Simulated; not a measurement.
# Mg on the Ga site in GaN: how the atoms around it move

Mg on the Ga site in GaN, a crystal with space group P6₃mc: charge state +1, in a supercell of 72 atoms whose total spin moment was set to 2 μB. The atoms were relaxed with r²SCAN.

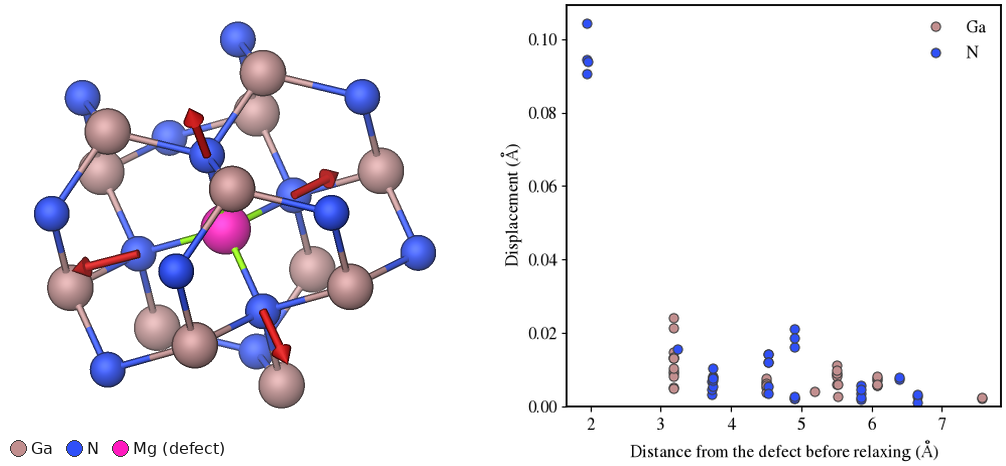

Left: the surroundings of the defect before relaxing, with arrows 14 times as long as the displacements. Right: how far each other atom moves.

The nearest neighbours of the Mg atom are four N. Their distance from it grows from 1.95 to 2.04 Å on average. The largest displacement of another atom is 0.10 Å; beyond 4.8 Å, half the shortest distance between a defect and its periodic image, no atom moves by more than 0.03 Å.

The run (relaxation of atoms, r2SCAN, spin-polarised, MgGa35N36, 72 atoms, charge +1, k-mesh 1×1×1, cutoff 500 eV) took 4.7 min on 8 threads of Arm Neoverse V1, shared host.
